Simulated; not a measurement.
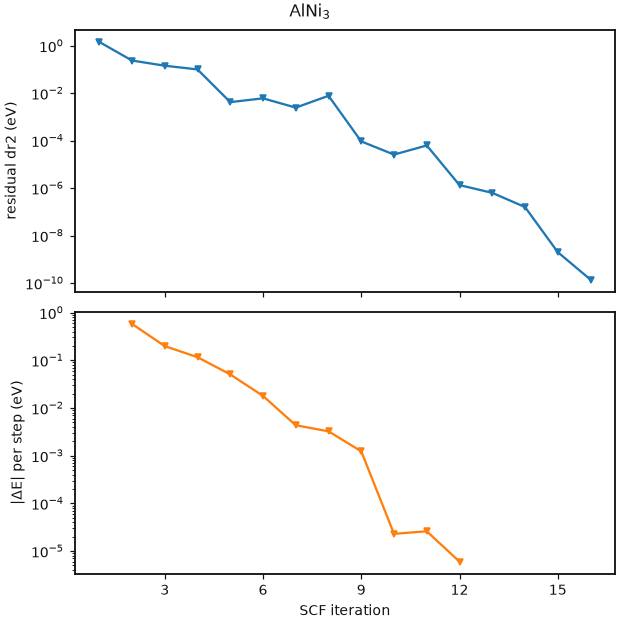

The plot shows the SCF iterations of a calculation: density residual dr2, step-to-step change of the Harris–Foulkes energy. Energy differences below 3 × 10⁻⁶ eV aren't drawn.

AlNi$_{3}$ (4 atoms in the cell), run with an electronic-structure code.

```
crystal:
  lattice:
    - [3.4178912218, 0.0, 0.0]
    - [0.0, 3.4178912218, 0.0]
    - [0.0, 0.0, 3.4178912218]
  atoms:
    - { symbol: Al, position: [0.0, 0.0, 0.0] }
    - { symbol: Ni, position: [0.0, 0.5, 0.5], spin: 0.3 }
    - { symbol: Ni, position: [0.5, 0.0, 0.5], spin: 0.3 }
    - { symbol: Ni, position: [0.5, 0.5, 0.0], spin: 0.3 }
basis:
  ecutwfc: 420
kpoints:
  mp_grid: { grid: [12, 12, 12] }
hamiltonian:
  xc: pbe
  hubbard: { sites: [{ species: Ni, l: d, u_eff: -5.0 }] }
scf:
  occupations: { method: gaussian, width: 0.1 }
  max_iter: 75
output:
  forces: true
  eigenvalues: true
  stress: true
magnetization:
  spin_polarized: true
```

Command:
```bash
dft run input.yaml --threads 1 --pin off --max-ram 2560MiB --backend cpu --events-out ev --progress --plain --runs-dir out
```

Did the calculation converge?

Answer. It converged, after 16 iterations. The residual falls unevenly and jumps up by a factor of two or more twice on the way down. The program keeps the magnetisation out of the quasi-Newton mixer until iteration 6 and then restarts the mixer with it. The program put off closing at iteration 15, as the moment had not settled.

Is anything amiss with this input?

Answer. The input holds a fault (an enormous or negative U). The SCF closed all the same, which doesn't make the results meaningful for the real system.
